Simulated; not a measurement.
## Ir3C: single-point calculation (part 1 of 2)

- system: Ir3C (slab, 4 atoms in the cell)
- method: DFT LDA, scalar-relativistic, plane waves, PAW, PAW set soft_1, spin-polarised

The structure derives from an entry of the Crystallography Open Database. Figures and captions count atoms from 1; the log counts them from 0 in places.

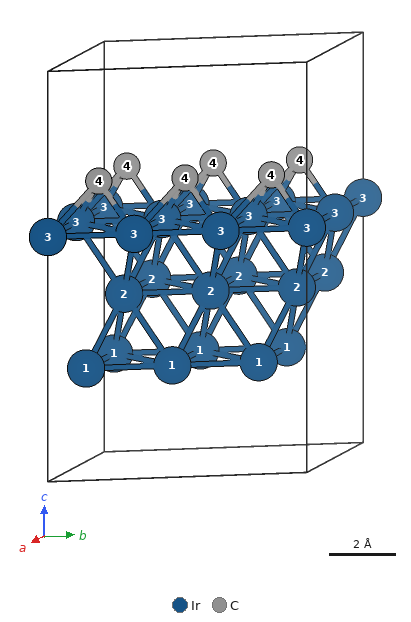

*The input geometry (ball-and-stick view of the 2 × 3 repeat of the cell, with the vacuum cut short, seen slightly off an axis; atoms are numbered from 1 in the order of the input). An atom can appear more than once, as a periodic image.*

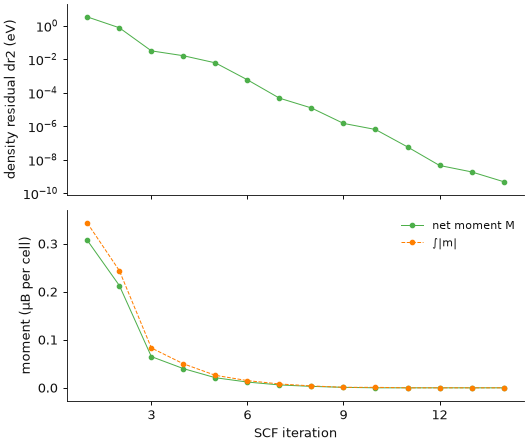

*Convergence of the self-consistent field: density residual dr2 and magnetic moment against the SCF iteration.*

The residual falls at every step. The net moment goes from 0.3 to 0.0 μB per cell, and ∫|m| falls to zero.

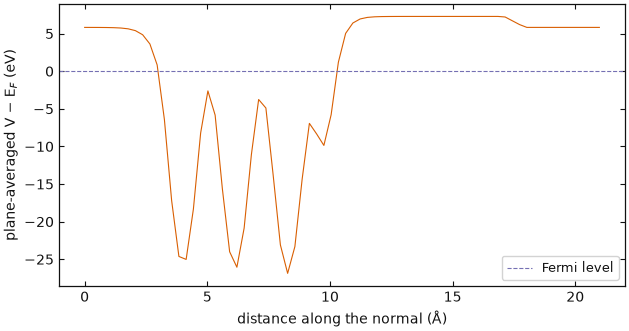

*Plane average of the electrostatic potential energy of an electron across the cell, from the Fermi level.*

The vacuum level lies 7.29 eV above the Fermi level on the upper side and 5.83 eV on the lower.

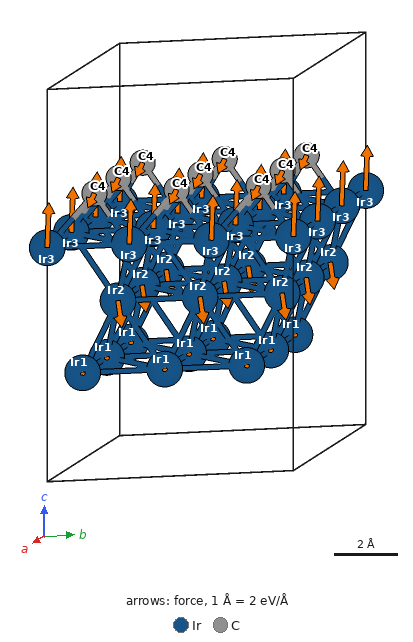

*Forces on the atoms as orange arrows (ball-and-stick view of the 3 × 3 repeat of the cell, with the vacuum cut short, seen slightly off an axis; atoms are numbered from 1 in the order of the input).*

The largest act on Ir3 (2.98 eV/Å); Ir2 (1.89 eV/Å); C4 (1.09 eV/Å). The geometry is not a stationary point of this energy.

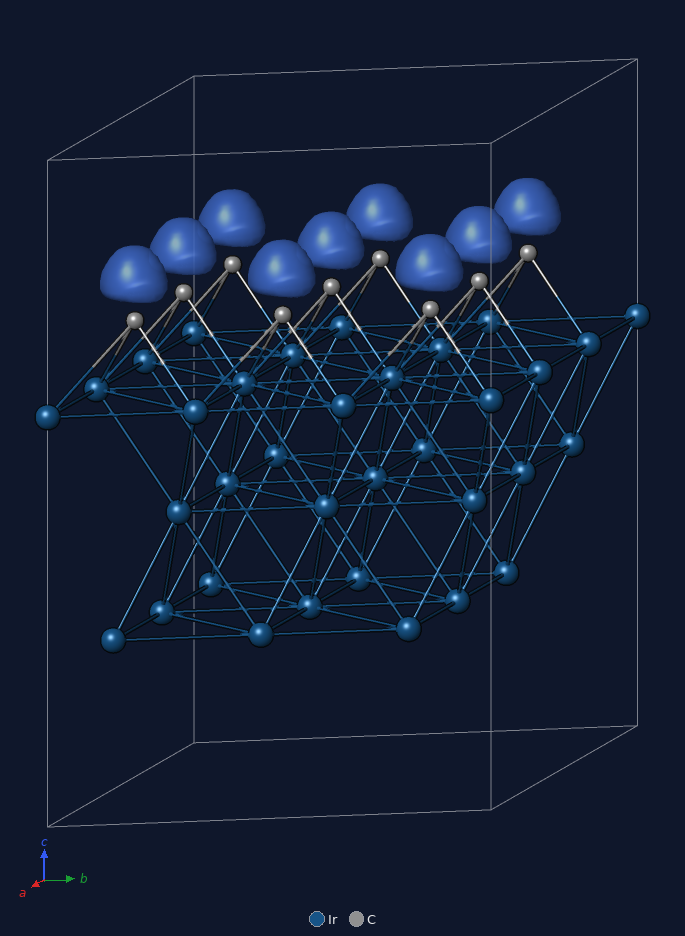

*Isosurface of the ELF at 0.9 (blue), seen slightly off an axis. Only the valence region is drawn (cores and ρ < 0.01 e/Å³ removed). Sticks mark near contacts.*

Along the contacts the grid gives the following. Ir–C (2.03 Å): the ELF is about 0.40 at the midpoint. Ir–Ir (2.64 Å): the ELF is about 0.35 at the midpoint (no shared electron pair). In a PAW calculation such maps are meaningful between the atoms, not at the nuclei.

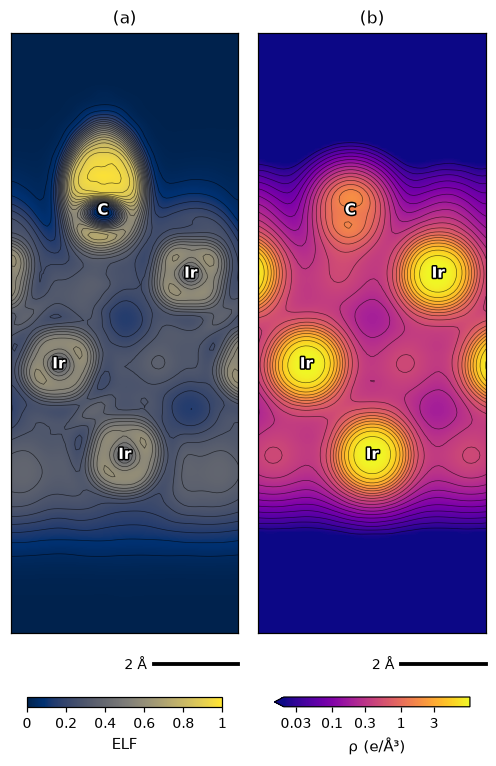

*(a) electron localisation function; (b) valence charge density (pseudo) on the (110) plane of the calculation cell, a cut from vacuum to vacuum.*

Atoms in the plane: Ir and C. Ir–Ir (2.64 Å): ρ at the midpoint is about 0.51 e/Å³; the ELF is about 0.40 at the midpoint; no localised pair between them. The density dies away to nearly zero in the vacuum. The strong features right at Ir lie inside the PAW spheres (semicore, d or f shells) and say nothing about bonding.

The input and output of the run follow.

Input file:
```yaml
crystal:
  lattice:
    - [2.6946510889, 0.0, 0.0]
    - [-1.3473255444, 2.3336362973, 0.0]
    - [0.0, 0.0, 21.276954674]
  atoms:
    - { symbol: Ir, position: [0.6666666667, 0.3333333333, 0.1879968286] }
    - { symbol: Ir, position: [0.3333333333, 0.6666666667, 0.2885049938] }
    - { symbol: Ir, position: [0.0, 0.0, 0.3890103072] }
    - { symbol: C, position: [0.5555555556, -0.5555555556, 0.4590391258], spin: 2.0 }
basis:
  ecutwfc: 420
kpoints:
  mp_grid: { grid: [12, 12, 1] }
hamiltonian:
  xc: lda
  pseudopotentials: { kind: paw, paw: { folder: soft_1 } }
scf:
  occupations: { method: gaussian, width: 0.1 }
output:
  forces: true
  eigenvalues: true
  populations: true
  write_density: true
  write_potential: true
  elf: true
  volumetric_format: npy
magnetization:
  spin_polarized: true
efield:
  axis: 3
  dipole_correction: true
  ramp_width: 0.04
```

Run as:
```bash
dft run input.yaml --threads 1 --pin off --max-ram 3072MiB --backend cpu --events-out ev --progress --plain --runs-dir out
```

Output:
```
Warning: [file] the record states the generating functional pbe (its physics header spells it `PBE`), which answers neither for hamiltonian.xc's functional nor for the lda family's — results may be inconsistent (PPs are generated against a specific XC)
Warning: [file] the record states the generating functional pbe (its physics header spells it `PBE`), which answers neither for hamiltonian.xc's functional nor for the lda family's — results may be inconsistent (PPs are generated against a specific XC)
Engine: dft, aarch64-unknown-linux-gnu
Pseudopotentials: kind: paw
Pseudopotential: Ir, paw, valence charge 17, recommended cutoff 420 eV (normal), [file]
Pseudopotential: C, paw, valence charge 4, recommended cutoff 420 eV (normal), [file]
Functional definition: SPW92
  exchange = slater_x
  correlation = pw_c
Crystal: 4 atoms, lattice volume = 133.797 Å³
Basis set: ecut = 420 eV, 2657 PW (Γ)
Bands: 35, of which v1, the nominal top of the filled ones, is band 28 counted from 1 (27 counted from 0)
Symmetry: 2 space group operations
k-points: 43 of 144 (time reversal used)
Non-local potential: Ir, projectors of the file, l = 0: 3, l = 1: 2, l = 2: 2, l = 3: 1
Non-local potential: C, projectors of the file, l = 0: 2, l = 1: 2, l = 2: 1
PAW form: soft (Blöchl's): semilocal exchange-correlation on the pseudo side does not see the compensation charge
PAW frozen core: Ir, regenerated for the run's functional, and the local potential with it (the file was generated under x = pbe(κ = 0.804, μ = 0.2195149727645171), c = pbe(β = 0.06672455060314922))
PAW frozen core: C, regenerated for the run's functional, and the local potential with it (the file was generated under x = pbe(κ = 0.804, μ = 0.2195149727645171), c = pbe(β = 0.06672455060314922))
PAW one-centre angular grid: Ir, 590 points (default); XC on 64 Gauss nodes
PAW one-centre angular grid: C, 110 points (default); XC on 64 Gauss nodes
Initial density: superposition of atomic densities (neutral atoms: chi_scale 0, normalization atom)
Starting moments: Σ|m| = 2 μB on 1 of 4 sites
Initial wavefunctions: pseudopotential atomic-orbital guess
Functional: x = slater, c = lda
```

Run time: the LDA single point behind this (4 atoms in its input) took 69 s of wall time on one thread of Arm Neoverse V1, with a peak memory of 0.51 GiB. The host was shared, and the program was a development build.
